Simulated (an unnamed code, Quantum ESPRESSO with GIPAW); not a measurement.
# Solid-state NMR of CdF2 by GIPAW

Wanted: NMR shieldings for each site of CdF2.

Solid-state NMR of this phase has given these values. 19F isotropic shift -190.7 ppm, in “NMR parameters in alkali, alkaline earth and rare earth fluorides from first principle calculations” (2011; arXiv:1105.1645), quoting earlier work. Shifts are on the scales named with the reference lines below.

Method: DFT, PBE, plane-wave PAW (pslibrary 1.0.0 recipes), scalar-relativistic, GIPAW; a patched development version of the program, in Quantum ESPRESSO with GIPAW 8.0dev (patched build).

Report form: the programs' logs are mostly left out.

### Step 1. The starting structure

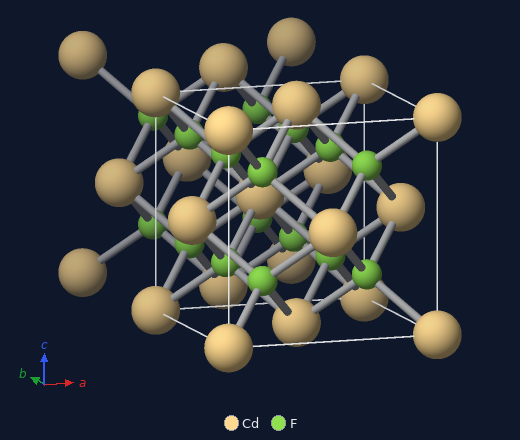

The starting structure, seen slightly off an axis (cadmium orange, fluorine green). 1×2×1 cells are drawn. This picture shows the conventional cell, with its axes. Some periodic images of atoms are drawn too.

Structure file:

```cif
data_structure
_symmetry_space_group_name_H-M 'Fm-3m'
_symmetry_Int_Tables_number 225
_cell_length_a 5.3880
_cell_length_b 5.3880
_cell_length_c 5.3880
_cell_angle_alpha 90.000
_cell_angle_beta 90.000
_cell_angle_gamma 90.000
_cell_volume 156.42
loop_
_atom_site_label
_atom_site_type_symbol
_atom_site_symmetry_multiplicity
_atom_site_Wyckoff_symbol
_atom_site_fract_x
_atom_site_fract_y
_atom_site_fract_z
_atom_site_occupancy
Cd1 Cd 4 a 0.00000 0.00000 0.00000 1
F1 F 8 c 0.25000 0.25000 0.75000 1
```

The cell is an entry of the Crystallography Open Database.

### Step 2. Self-consistent run

The shielding is a linear response of the occupied states, which this run provides. It is converged far beyond what an energy needs, since the response uses the wavefunctions themselves. No empty states are asked for: the response is solved without them. The mesh has a spacing of 0.23 Å⁻¹ at most. The PAW files were made with ld1.x from the pslibrary 1.0.0 recipes, with GIPAW reconstruction switched on (the recipe of F slightly mended, as the packaged one fails to give a sound file).

File scf.in:

```
&control
  calculation = 'scf'
  prefix = 'x'
  outdir = './tmp/'
  pseudo_dir = './'
/
&system
  ibrav = 0
  nat = 3
  ntyp = 2
  ecutwfc = 55
  ecutrho = 640
  nbnd = 13
/
&electrons
  conv_thr = 1.0d-10
  mixing_beta = 0.7
  electron_maxstep = 100
/
ATOMIC_SPECIES
  Cd 112.414 Cd.pbe-n-kjpaw_psl.1.0.0-gipaw.UPF
  F 18.998 F.pbe-n-kjpaw_psl.1.0.0-gipaw.UPF
CELL_PARAMETERS angstrom
  0.00000000 2.69400000 2.69400000
  2.69400000 0.00000000 2.69400000
  2.69400000 2.69400000 0.00000000
ATOMIC_POSITIONS crystal
  Cd 0.00000000 0.00000000 0.00000000
  F 0.75000000 0.75000000 0.75000000
  F 0.25000000 0.25000000 0.25000000
K_POINTS automatic
  9 9 9 0 0 0
```

Run with:

```console
> mpirun -np 4 pw.x -nk 4 -in scf.in > scf.out
```

The job ended after 14 s (4 MPI ranks of Arm Neoverse V2, shared host; peak memory 0.54 GiB).

It converged in 15 cycles to an estimated accuracy of 5e-11 Ry, on 35 irreducible k-points.

### Step 3. Magnetic response

The job finds the current that a weak uniform field induces (applied as a long wave, q_gipaw) and the field that this current makes at each nucleus. On atoms with p or d valence electrons much of the paramagnetic part arises close to the nucleus, where the PAW partial waves rebuild the true states. pawproj makes the reconstruction use the PAW data sets' own projectors.

File nmr.in:

```
&inputgipaw
  job = 'nmr'
  prefix = 'x'
  tmp_dir = './tmp/'
  restart_mode = 'from_scratch'
  verbosity = 'low'
  q_gipaw = 0.01
  spline_ps = .true.
  conv_threshold = 1.0d-14
  use_nmr_macroscopic_shape = .false.
  pawproj(1) = .true.
  pawproj(2) = .true.
/
```

Run with:

```console
> mpirun -np 4 gipaw.x -in nmr.in > nmr.out
```

Elapsed: 2.4 min, on 4 MPI ranks; peak memory 0.4 GiB; 9.6 min of CPU time.

The f-sum rule is met to 0.0048 of 21.2 (0.02 %). Converged shieldings require that this miss be small, but a small miss does not prove them. This build smooths some augmentation functions of the files as it reads them, which, it says, moves results; by how much was not measured here.

From the symmetric part of each tensor, with principal values σ11 ≤ σ22 ≤ σ33: σ_iso is their mean, the span is σ33 − σ11 and the skew 3(σ_iso − σ22)/span. (gipaw.x prints an anisotropy in another convention.)

```tsv
site	atom no.	atoms in cell	σ_iso (ppm)	span (ppm)	skew
Cd	1	1	3979	0	-
F	2	2	336.4	0.0	-
```

The macroscopic shape term is switched off. For a spherical sample the valence susceptibility of this run would add about 11 ppm to every site, a rough estimate, since the susceptibility converges slowly and lacks part of the PAW terms. Differences within the crystal don't depend on it, but shieldings of different compounds can't be compared to better than a few ppm without it.

Cd and F sit on cubic site symmetry, where the tensor must be isotropic.

How the isotropic values are made up (ppm). The core part is that of the free atom's core; bare is the current of the smooth valence states; the last two are what the PAW spheres add to the diamagnetic and the paramagnetic current:

```tsv
site	core	bare	reconstruction, dia	reconstruction, para
Cd	4800.3	73.1	91.4	-985.7
F	306.4	95.6	42.8	-108.4
```

### Step 4. From shieldings to shifts

A shielding is counted from the bare nucleus and a shift from a reference compound, with the opposite sign. A fitted line does better than one reference, as its slope takes up part of the functional's error.

To turn shieldings into shifts, lines fitted to measured solids are used. 19F: δ = (115.6 − σ) / 1.183, zero at CFCl3, fitted to 6 measured values, from BaF2, KF, LiF, MgF2, NaF and ZnF2, with a scatter of 6.8 ppm r.m.s. (this compound left out) (CaF2 fall off this line, as semilocal functionals put their cations' empty d or f shells too low, and are left out), on σ without the shape term. Kinds of site that fitted badly were split off after the misses were seen, so the scatter is that of the points kept.

Covalently bonded atoms count as neighbours within 1.18 times the sum of their radii. Otherwise a cation's neighbours lie within 1.2 times its shortest bond (1.3 for large cations, each anion's radius taken off where they differ), and an anion's are the cations that count it.

```tsv
site	atom no.	atoms in cell	surroundings	bonds (Å)	δ_iso (ppm)
Cd	1	1	CdF8	2.333	-
F	2	2	bound to Cd4	2.333	-186.7
```

Simulated spectrum, 19F MAS at 40 kHz, 23.5 T (941.8 MHz), lines broadened by 2 ppm; rigid lattice, with dipolar and J couplings left out: a single narrow line at -186.7 ppm.

### Step 5. What the settings change

Each row names what was changed: another functional shows how far the paramagnetic term hangs on the exchange-correlation form; another cutoff tests the basis; another mesh tests the sampling of the zone.

Changes of σ_iso (ppm) against the run above (PBE, cutoffs 55 and 640 Ry, mesh 9×9×9, 11 min). Times are CPU times of pw.x and gipaw.x together, on 4 MPI ranks of Arm Neoverse V2, shared host; on a shared host they are rough. A run is marked as doubtful where the f-sum miss passes 0.015 electrons, or that much for each three atoms in larger cells (with Tl, Pb, Hg, Bi or Sn a third of that, or a mesh spacing over 0.26 Å⁻¹), or where the susceptibility is unphysically large.

```tsv
run	CPU time	f-sum miss	Cd	F
LDA	10 min	0.0046	-89.4	-17.3
cutoffs 40 and 480 Ry (marked)	6.9 min	0.028	+1.9	+0.5
mesh 6×6×6 (coarse on purpose)	8 min	0.0053	-0.3	-1.0
Wu-Cohen	13 min	0.0046	-37.3	-7.2
cutoffs 70 and 640 Ry	13 min	9.0e-4	+0.4	-0.2
```

The largest move is -89.4 ppm, on Cd, from LDA.

### Step 6. Calculated and measured

```tsv
quantity	site	measured	calculated	difference
19F isotropic shift (ppm)	F	-190.7	-186.7	+4.0
```

### Step 7. What came out

| Property | Result |
| --- | --- |
| 19F shift | -186.7 ppm |
| 113Cd shielding without shape term | 3979 ppm |

In words: 19F has one site (bound to Cd4), with isotropic shift -186.7 ppm. Verdict on the shifts: 19F good, missed by 4 ppm at most, within the scatter of its line. Going to cutoffs 70 and 640 Ry changes no isotropic shielding by more than 0.38 ppm, so the main run is converged in that respect. A finer mesh was not carried through on these files. The cheaper run with mesh 6×6×6 takes about 75 % of the time and is off by 1.0 ppm on F. The largest change with the functional is 89.4 ppm in absolute shielding; part of that drops out once each functional has its own reference line. The scalar-relativistic files are used with non-relativistic response operators, which weighs most on the heavy atoms' own shieldings. This build of gipaw.x prints that it is not audited and that its numbers are no references by themselves. It also reports spline_ps as false although the input sets it; why was not traced.

[Logs are printed without paths, hosts, clocks, repeated set-up lines and the standing remarks that a program may print on its own settings, such as how far it seeks lower states.]

[Hosts, paths, dates, database ids (printed as entryN), source tags and the programs' standing remarks are cut or masked in the printed files.]

[Where no reference line passes its bar on scatter, no shift is given, so a measured shift of this compound may stand uncompared.]
